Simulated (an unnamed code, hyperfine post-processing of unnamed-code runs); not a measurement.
# 17O NMR of paramagnetic FeClO

How far does Fe shift the 17O and 35Cl resonances of FeClO at 330 K?

Method: DFT, PBEsol+U, plane-wave PAW, default files (PAW set soft_2), collinear spin, scalar-relativistic, in the unnamed code.

In doubt: where a d or f shell is part filled, a hybrid can land on a higher state (unnamed code), so the values of those runs are not to be relied on.

### 1. Set-up

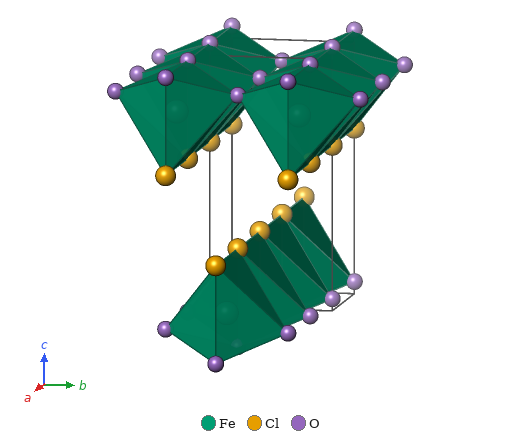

Start, viewed slightly off an axis; iron teal, chlorine orange, oxygen purple. 3×1×1 cells are drawn. Some periodic images of atoms are drawn too.

The cell is an entry of the Crystallography Open Database; it need not be the form that is stable at ambient conditions. The atoms were relaxed beforehand at this level of theory at fixed cell, with all moments parallel.

### 2. Saturated spin state

The hyperfine field is read from the state with all Fe moments parallel, which stands for the saturated paramagnet. A Hubbard U holds the open shell closer to the ion than the plain functional does, which changes how much spin reaches the ligands.

Contents of input.yaml:

```yaml
crystal:
  lattice:
    - [3.3, 0.0, 0.0]
    - [0.0, 3.75, 0.0]
    - [0.0, 0.0, 7.65]
  atoms:
    - { symbol: Fe, position: [0.5, 0.0, 0.8796170669], spin: 5.0 }
    - { symbol: Fe, position: [0.0, 0.5, 0.1203829331], spin: 5.0 }
    - { symbol: Cl, position: [0.0, 0.0, 0.6578786746] }
    - { symbol: Cl, position: [0.5, 0.5, 0.3421213254] }
    - { symbol: O, position: [0.0, 0.0, 0.0480711206] }
    - { symbol: O, position: [0.5, 0.5, 0.9519288794] }
magnetization:
  spin_polarized: true
kpoints:
  mp_grid: { grid: [7, 6, 3] }
scf:
  lower_state_search: "off"
  occupations: { method: fermi_dirac, width: 0.02 }
hamiltonian:
  xc: pbesol
  hubbard: [{ species: Fe, l: d, u_eff: 4 }]
output:
  efg:
    contact_densities: true
    quadrupole_moments_barn: { Cl: -0.08112, O: -0.02558 }
  forces: false
  write_density: true
  write_potential: true
  elf: true
  volumetric_format: npy
```

Command:

```bash
dft run input.yaml --threads 4 --pin off --max-ram 8192MiB --backend cpu --events-out ev --progress --plain --runs-dir out
```

Numbers of over 12 decimals in the logs are rounded to 6 here.

Output:

```text
[a pick of lines, long numbers rounded; other set-up, energy and force rows are left out]
Functional definition: PBEsol
Crystal: 6 atoms, lattice volume = 94.669 Å³
Basis set: ecut = 420 eV, 1847 PW (Γ)
Symmetry: 8 space group operations
Magnetic group: BNS 59.405 (UNI 503), of the structure as read, at distance tolerance 4.6e-5 Å
k-points: 32 of 126
Functional: x = pbesol(κ = 0.804, μ = 0.123457), c = pbesol(β = 0.046)
SCF iter   1: F=—  HF=-12137.007114 eV  |F-HF|=—  |Δ(HF+E_count)|=         —  Δρ=4.17e-2 (↑2.58e-2 ↓4.17e-2)  dr2=1.47e0  dr2_m=7.01e-1  M=10.000 μB ∫|m|=10.000 μB  β_m=0.30  ethr=2.50e-3  ⟨swp⟩=1.0  Hψ=13587  notcnv=0
preconditioner: auto → Resta (q_TF=auto, 2.514 Å⁻¹)  ε∞=4.9  [insulator: Δε(μ)=0.399 eV  Ē_g=12.485 eV  σ=0.020 eV  W_gap=1.00  n_scr=22 (ndim 8)  ℏωp=24.7 eV  f_vac=0.061  D(μ)=0.00/eV (n_scr^D=0)  ε∞_Penn≈4.9]
SCF iter   2: F=—  HF=-12137.530764 eV  |F-HF|=—  |Δ(HF+E_count)|=   5.24e-1  Δρ=2.45e-2 (↑2.18e-2 ↓2.45e-2)  dr2=4.46e-1  dr2_m=3.18e-1  M=10.000 μB ∫|m|=10.000 μB  β_m=0.30  ethr=2.50e-3  ⟨swp⟩=2.7  Hψ=4103  notcnv=0
SCF iter   3: F=—  HF=-12137.882977 eV  |F-HF|=—  |Δ(HF+E_count)|=   3.52e-1  Δρ=1.80e-2 (↑1.58e-2 ↓1.80e-2)  dr2=1.28e-1  dr2_m=1.93e-1  M=10.000 μB ∫|m|=10.000 μB  β_m=0.30  ethr=7.69e-4  ⟨swp⟩=2.0  Hψ=3612  notcnv=0  defer=301
SCF iter   4: F=—  HF=-12138.077282 eV  |F-HF|=—  |Δ(HF+E_count)|=   1.94e-1  Δρ=1.22e-2 (↑1.16e-2 ↓1.22e-2)  dr2=1.77e-2  dr2_m=1.16e-1  M=10.000 μB ∫|m|=10.000 μB  β_m=0.30  ethr=2.20e-4  ⟨swp⟩=2.3  Hψ=3984  notcnv=0  defer=301
SCF iter   5: F=—  HF=-12138.163098 eV  |F-HF|=—  |Δ(HF+E_count)|=   8.58e-2  Δρ=1.00e-2 (↑8.98e-3 ↓1.00e-2)  dr2=4.51e-3  dr2_m=7.72e-2  M=10.000 μB ∫|m|=10.000 μB  β_m=0.30  ethr=3.05e-5  ⟨swp⟩=2.5  Hψ=4280  notcnv=0  defer=301
SCF iter   6: F=—  HF=-12138.210308 eV  |F-HF|=—  |Δ(HF+E_count)|=   4.72e-2  Δρ=7.76e-3 (↑7.76e-3 ↓6.74e-3)  dr2=8.05e-4  dr2_m=4.55e-2  M=10.000 μB ∫|m|=10.000 μB  β_m=0.30  ethr=7.77e-6  ⟨swp⟩=2.0  Hψ=4263  notcnv=0  defer=301
SCF iter   7: F=—  HF=-12138.235917 eV  |F-HF|=—  |Δ(HF+E_count)|=   2.56e-2  Δρ=6.57e-3 (↑5.57e-3 ↓6.57e-3)  dr2=1.99e-3  dr2_m=3.18e-2  M=10.000 μB ∫|m|=10.000 μB  β_m=0.30  ethr=1.39e-6  ⟨swp⟩=2.0  Hψ=4656  notcnv=0  defer=304
SCF iter   8: F=—  HF=-12138.250855 eV  |F-HF|=—  |Δ(HF+E_count)|=   1.49e-2  Δρ=5.23e-3 (↑4.43e-3 ↓5.23e-3)  dr2=1.72e-3  dr2_m=2.01e-2  M=10.000 μB ∫|m|=10.000 μB  β_m=0.64  ethr=1.39e-6  ⟨swp⟩=2.0  Hψ=4086  notcnv=0  defer=304
SCF iter   9: F=—  HF=-12138.271110 eV  |F-HF|=—  |Δ(HF+E_count)|=   2.03e-2  Δρ=5.06e-4 (↑5.06e-4 ↓4.42e-4)  dr2=1.85e-4  dr2_m=1.05e-4  M=10.000 μB ∫|m|=10.001 μB  β_m=0.76  ethr=1.39e-6  ⟨swp⟩=3.1  Hψ=5450  notcnv=0  defer=304
SCF iter  10: F=—  HF=-12138.271231 eV  |F-HF|=—  |Δ(HF+E_count)|=   1.20e-4  Δρ=3.79e-4 (↑2.09e-4 ↓3.79e-4)  dr2=2.61e-4  dr2_m=2.56e-5  M=10.000 μB ∫|m|=10.001 μB  β_m=0.68  ethr=3.19e-7  ⟨swp⟩=2.0  Hψ=4552  notcnv=0  defer=304
SCF iter  11: F=—  HF=-12138.271194 eV  |F-HF|=—  |Δ(HF+E_count)|=   3.63e-5  Δρ=2.29e-4 (↑9.27e-5 ↓2.29e-4)  dr2=6.73e-5  dr2_m=5.94e-6  M=10.000 μB ∫|m|=10.001 μB  β_m=0.60  ethr=3.19e-7  ⟨swp⟩=2.0  Hψ=4368  notcnv=0  defer=304
SCF iter  12: F=—  HF=-12138.271185 eV  |F-HF|=—  |Δ(HF+E_count)|=   9.44e-6  Δρ=5.81e-5 (↑2.65e-5 ↓5.81e-5)  dr2=4.61e-6  dr2_m=4.53e-7  M=10.000 μB ∫|m|=10.001 μB  β_m=0.69  ethr=1.16e-7  ⟨swp⟩=2.2  Hψ=3217  notcnv=0  defer=304
SCF iter  13: F=—  HF=-12138.271186 eV  |F-HF|=—  |Δ(HF+E_count)|=   9.73e-7  Δρ=2.32e-5 (↑1.41e-5 ↓2.32e-5)  dr2=9.73e-7  dr2_m=6.95e-8  M=10.000 μB ∫|m|=10.001 μB  β_m=0.83  ethr=7.95e-9  ⟨swp⟩=2.2  Hψ=3363  notcnv=0  defer=304
iter 14 met the thresholds in force, and the SCF goes on: an eigenvalue changes by 0.84 meV, over its tolerance of 0.50 meV (output.eigenvalues, Limitations)
SCF iter  14: F=-12138.271186 eV  HF=-12138.271186 eV  |F-HF|=2.86e-8  |Δ(HF+E_count)|=   3.29e-7  Δρ=5.10e-6 (↑3.25e-6 ↓5.10e-6)  dr2=7.26e-8  dr2_m=1.71e-9  M=10.000 μB ∫|m|=10.001 μB  β_m=0.92  ethr=1.72e-10  ⟨swp⟩=7.8  Hψ=10195  notcnv=0
iter 15 met the thresholds in force, and the SCF goes on: an eigenvalue changes by 0.18 meV, over its tolerance of 0.06 meV (output.eigenvalues, Limitations)
SCF iter  15: F=-12138.271186 eV  HF=-12138.271186 eV  |F-HF|=1.39e-9  |Δ(HF+E_count)|=   5.57e-8  Δρ=2.61e-6 (↑1.06e-6 ↓2.61e-6)  dr2=8.36e-9  dr2_m=1.02e-9  M=10.000 μB ∫|m|=10.001 μB  β_m=1.00  ethr=1.25e-10  ⟨swp⟩=1.6  Hψ=6930  notcnv=0
SCF iter  16: F=-12138.271186 eV  HF=-12138.271186 eV  |F-HF|=7.51e-8  |Δ(HF+E_count)|=   1.68e-8  Δρ=6.26e-6 (↑2.95e-6 ↓6.26e-6)  dr2=7.81e-8  dr2_m=2.81e-9  M=10.000 μB ∫|m|=10.001 μB  ethr=1.44e-11  ⟨swp⟩=1.3  Hψ=7413  notcnv=0
SCF 1 converged in 16 iterations: F = -12138.271186 eV  dr2 = 7.81e-8
SCF converged after 16 iterations
an eigenvalue changed by more than its tolerance at an iteration that met the thresholds in force, so the SCF went on 2 times, its first undamped step at iteration 15: the last check found none over its tolerance
Magnetization: 10.0000 μB (34.0000 up, 24.0000 down)
Absolute magnetization: 10.0013 μB (∫|ρ↑−ρ↓|, with the PAW one-centre terms)
Per-site moments (μB) at R_I (Å): [(3.840201, 0.806397), (3.840201, 0.806397), (0.207113, 0.976147), (0.207113, 0.976147), (0.415988, 0.806397), (0.415988, 0.806397)]
Free energy (F): -12138.271186 eV
Fermi energy:    6.938104 eV
--- PAW observables at the nuclei: V_zz in 10²¹ V/m², potentials from the cell's mean, atoms counted from 1 ---
  atom   1  Fe V_zz =    -4.125548   η = 0.4824   by run symmetry: allowed
            electrostatic potential = -3198.704240 V   contact ρ = 100344.663880 e/Å³   contact ρ_s (e/Å³): all electrons -3.213380, valence +7.211343
  atom   2  Fe V_zz =    -4.125548   η = 0.4824   by run symmetry: allowed
            electrostatic potential = -3198.704240 V   contact ρ = 100344.663880 e/Å³   contact ρ_s (e/Å³): all electrons -3.213380, valence +7.211343
  atom   3  Cl V_zz =    -9.065294   η = 0.3167   by run symmetry: allowed   C_q = +17.7813 MHz
            electrostatic potential = -1776.133837 V   contact ρ = 24019.257726 e/Å³   contact ρ_s (e/Å³): all electrons +0.941089, valence +1.044376
  atom   4  Cl V_zz =    -9.065294   η = 0.3167   by run symmetry: allowed   C_q = +17.7813 MHz
            electrostatic potential = -1776.133837 V   contact ρ = 24019.257726 e/Å³   contact ρ_s (e/Å³): all electrons +0.941089, valence +1.044376
  atom   5  O  V_zz =    +1.420945   η = 0.3213   by run symmetry: allowed   C_q = -0.8789 MHz
            electrostatic potential = -621.187427 V   contact ρ = 2143.612785 e/Å³   contact ρ_s (e/Å³): all electrons +2.287262, valence +2.989729
  atom   6  O  V_zz =    +1.420945   η = 0.3213   by run symmetry: allowed   C_q = -0.8789 MHz
            electrostatic potential = -621.187427 V   contact ρ = 2143.612785 e/Å³   contact ρ_s (e/Å³): all electrons +2.287262, valence +2.989729
--- Band table (eV; the first three rows and the last of 64) ---
  k-point 0 ↑: bands = ["-84.8190", "-84.8164", "-50.9483", "-50.9347", "-50.9064", "-50.8973", "-50.8960", "-50.8832", "-12.6972", "-11.2335", "-8.4792", "-8.1632", "-1.8656", "-1.5048", "-1.4268", "-1.3590", "-0.6788", "-0.4243", "-0.4193", "-0.2140", "-0.0669", "1.0225", "2.4261", "2.4704", "2.7692", "3.0666", "4.2058", "4.9130", "4.9852", "5.2434", "5.3955", "5.4677", "5.7436", "5.8391", "11.0080", "13.2110", "14.1362", "14.6121", "15.9051", "16.3374", "16.5764"]
  k-point 1 ↑: bands = ["-84.8191", "-84.8164", "-50.9482", "-50.9347", "-50.9064", "-50.8973", "-50.8960", "-50.8832", "-12.6960", "-11.2335", "-8.5324", "-8.1049", "-1.8651", "-1.5467", "-1.4244", "-1.3020", "-0.6843", "-0.4279", "-0.4193", "-0.2158", "-0.0670", "0.9118", "2.1485", "2.5095", "3.1094", "3.4992", "4.0661", "4.8199", "4.8599", "5.0329", "5.3215", "5.4597", "5.6534", "6.0244", "11.6327", "12.9972", "14.0003", "14.3624", "15.0942", "16.6549", "16.8268"]
  k-point 2 ↑: bands = ["-84.8189", "-84.8166", "-50.9476", "-50.9361", "-50.9058", "-50.8979", "-50.8953", "-50.8843", "-12.5540", "-11.2640", "-8.4255", "-8.1498", "-1.9721", "-1.4339", "-1.4322", "-1.3688", "-0.8567", "-0.4200", "-0.3216", "-0.1460", "-0.0976", "0.6510", "2.2827", "2.5780", "2.8564", "3.2754", "3.4512", "4.6917", "4.9315", "4.9432", "5.3791", "5.7855", "5.8846", "5.9956", "11.6530", "13.4769", "14.3007", "14.6127", "15.9306", "16.4690", "16.8756"]
  k-point 31 ↓: bands = ["-79.9367", "-79.9367", "-46.1836", "-46.1836", "-46.1546", "-46.1546", "-46.0882", "-46.0882", "-10.6758", "-10.6758", "-7.4364", "-7.4364", "0.4231", "0.4231", "2.3885", "2.3885", "3.0195", "3.0195", "3.3003", "3.3003", "3.8857", "3.8857", "4.5294", "4.5294", "7.6931", "7.6931", "8.1139", "8.1139", "8.4319", "8.4319", "8.6355", "8.6355", "9.6564", "9.6564", "14.0329", "14.0329", "14.7133", "14.7133", "16.6722", "16.6722", "17.5072"]
Occupation matrices written to <dir>
```

Elapsed: 7.7 s, on 4 threads of Arm Neoverse V2, shared host; peak memory 0.59 GiB.

The cell holds 10.00 μB on 2 Fe, so S = 2.50. The contact field is B = (2μ₀/3) μB ρ_s, 7.769 T for 1 e/Å³, and A_iso = γB/(2πS) sums over all ions. The valence part leaves out the polarisation of the shells that the files keep in the core (H has none; for Li and Na most or all inner electrons count as valence):

| site | atom | atoms in cell | links to Fe | field (T) | valence part (T) | A_iso (MHz) |
| --- | --- | --- | --- | --- | --- | --- |
| O | 5 | 2 | bonded to 4 Fe at 1.95 to 2.09 Å | 17.8 | 23.2 | -41.0 |
| Cl | 3 | 2 | bonded to 2 Fe at 2.37 Å | 7.31 | 8.11 | 12.2 |

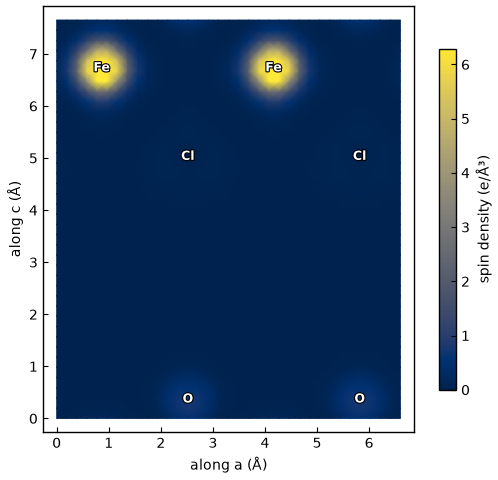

Spin density in the ac plane at fractional y = 0.000, with atoms of Fe and Cl and O within 0.2 Å of it. The map starts off the cell's origin, so that atoms lie inside it.

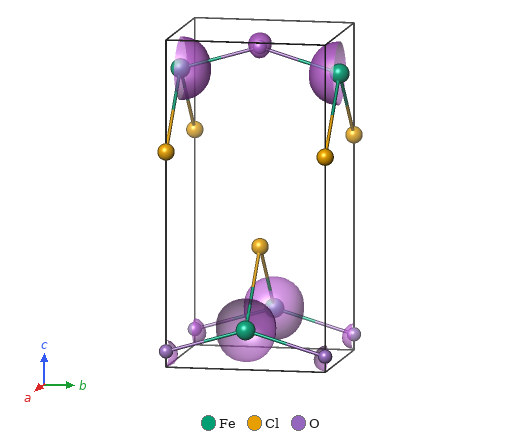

Surface of spin density = 0.55 e/Å³, which holds about 70 % of the integral of its size.

### 3. Reversing single moments

Above the ordering point the moments are not free: their couplings set the Weiss constant, which scales every shift. Reversing one ion measures these couplings, and shows at once how much of each shift that ion sends.

input.yaml, the sections that differ from step 2:

```yaml
crystal:
  lattice:
    - [3.3, 0.0, 0.0]
    - [0.0, 3.75, 0.0]
    - [0.0, 0.0, 7.65]
  atoms:
    - { symbol: Fe, position: [0.5, 0.0, 0.8796170669], spin: -3.8 }
    - { symbol: Fe, position: [0.0, 0.5, 0.1203829331], spin: 3.8 }
    - { symbol: Cl, position: [0.0, 0.0, 0.6578786746] }
    - { symbol: Cl, position: [0.5, 0.5, 0.3421213254] }
    - { symbol: O, position: [0.0, 0.0, 0.0480711206] }
    - { symbol: O, position: [0.5, 0.5, 0.9519288794] }
output:
  efg:
    contact_densities: true
    quadrupole_moments_barn: { Cl: -0.08112, O: -0.02558 }
  forces: false
# magnetization, kpoints, scf, hamiltonian: as in step 2
```

Output:

```text
[a pick of lines, long numbers rounded; other set-up, energy and force rows are left out]
[...]
atom   1  Fe V_zz =    -4.247882   η = 0.5928   by run symmetry: allowed
[...]
atom   2  Fe V_zz =    -4.249137   η = 0.5926   by run symmetry: allowed
[...]
atom   3  Cl V_zz =    -9.456436   η = 0.2542   by run symmetry: allowed   C_q = +18.5485 MHz
[...]
atom   4  Cl V_zz =    -9.456711   η = 0.2542   by run symmetry: allowed   C_q = +18.5491 MHz
[...]
atom   5  O  V_zz =    +0.599045   η = 0.1761   by run symmetry: allowed   C_q = -0.3705 MHz
[...]
atom   6  O  V_zz =    +0.599273   η = 0.1760   by run symmetry: allowed   C_q = -0.3707 MHz
[...]
Occupation matrices written to <dir>
```

Elapsed: 7 s, on 4 threads; peak memory 0.53 GiB.

The parallel state has -12138.2712 eV at zero smearing. Each flip reverses one ion with all its periodic images. It gives an energy and, by half the change of the contact field, the share of that set of ions in each shift at 330 K (ppm; atoms of one site can get unlike shares):

| atom reversed | energy (eV) | change (meV) | O | Cl |
| --- | --- | --- | --- | --- |
| Fe1 | -12138.4033 | -132.1 | 37900 / 46500 | 3450 / 31300 |

In mean-field theory Θ = ΔE (S + 1) / (6 S k_B): Θ = -358 K. Couplings between an ion and its own images are missing, and in this cell images lie no farther than 1.2 times the shortest distance between magnetic ions, so couplings that may matter are lost and this Θ is not relied on. Θ = 0 is used for the shifts.

### 4. The ladder of functionals

Spin transfer to the ligands hangs on how far the functional delocalises the open shell, so other levels show how much the fields depend on it.

Contact fields (T) with all moments parallel; times on 4 threads of Arm Neoverse V2, shared host. HSE06 ran on a 5×4×2 mesh, against 7×6×3 for the first row. Each level takes the cutoff that its files ask for.

| level | moment (μB) | time | O | Cl |
| --- | --- | --- | --- | --- |
| PBEsol +U Fe 4 eV | 10.00 | 7.7 s | 17.8 | 7.31 |
| r2SCAN +U Fe 1 eV | 10.00 | 14 s | 21.9 | 11.0 |
| LDA +U Fe 3 eV | 10.00 | 4.3 s | 17.5 | 7.03 |
| HSE06 (in doubt) | 10.00 | 31 s | 20.4 | 8.23 |

### 5. From fields to shifts

The shift is δ = B · g μB (S + 1) / (3 k_B (T − Θ)) with g = 2; at 330 K and Θ = 0 K one tesla gives 4749 ppm. The anisotropy is a sum over point dipoles on the Fe ions, scaled alike; on atoms bound to Fe, spin in their own p shell adds an anisotropy that this leaves out.

| site | nucleus | δ_iso (ppm) | with the calculated Θ | reduced anisotropy (ppm) | asymmetry |
| --- | --- | --- | --- | --- | --- |
| O | 17O | 84400 | 40500 | 6550 | 0.98 |
| Cl | 35Cl | 34700 | 16700 | -3430 | 0.80 |

The reduced anisotropy is δ_zz − δ_iso, with zz the principal value farthest from δ_iso. The Weiss constant adds its own doubt: exchange couplings from semilocal functionals with a U can miss even their sign, and a Θ lower by 100 K would lower every shift by 23 %.

### 6. Outcome

```json
{
 "spin of Fe": "2.50",
 "Weiss constant, mean field (rough, not used)": "-358 K",
 "17O contact shift at 330 K, Θ = 0 K": "84400 ppm",
 "35Cl contact shift at 330 K, Θ = 0 K": "34700 ppm"
}
```

**Reading.** At 330 K the Fe moments shift 17O on O by 84400 ppm and 35Cl on Cl by 34700 ppm, scaled with a pure Curie law. No measured Weiss constant is at hand, and the one from single flips is too rough to scale with, so the shifts are given for a pure Curie law; the couplings found are strong, so their size is uncertain by a factor of two or more. The calculated Θ of -358 K would multiply them by 0.48. Over the levels shown that keep the moment and carry no mark, the field at O runs from 17.5 T (LDA +U Fe 3 eV) to 21.9 T (r2SCAN +U Fe 1 eV). 2 further runs of this session (trial settings, or flips that did not finish) are not shown. All this holds only well above the ordering temperature and the strongest exchange, neither of which is computed. The orbital (chemical) shift and the pseudocontact shift from g anisotropy are not included. Couplings this strong may order the moments above this temperature, where no paramagnetic shift is seen. For anions bound to the magnetic ion the point-dipole anisotropy lacks the spin in their own p orbitals, and their lines are broad and relax fast. On O total and valence fields differ by over a quarter of the total (by up to 0.31 times the total); that core part hangs on the functional and on the program's treatment of the cores, and where it exceeds the total neither size nor sign of the shift is settled. The dipole sum is for a spherical crystallite; bulk susceptibility, which broadens real lines, and quadrupolar couplings are left out.

[Logs are printed without paths, hosts, clocks, repeated set-up lines and the standing remarks that a program may print on its own settings, such as how far it seeks lower states.]

[Hosts, paths, dates, database ids (printed as entryN), source tags and the programs' standing remarks are cut or masked in the printed files.]
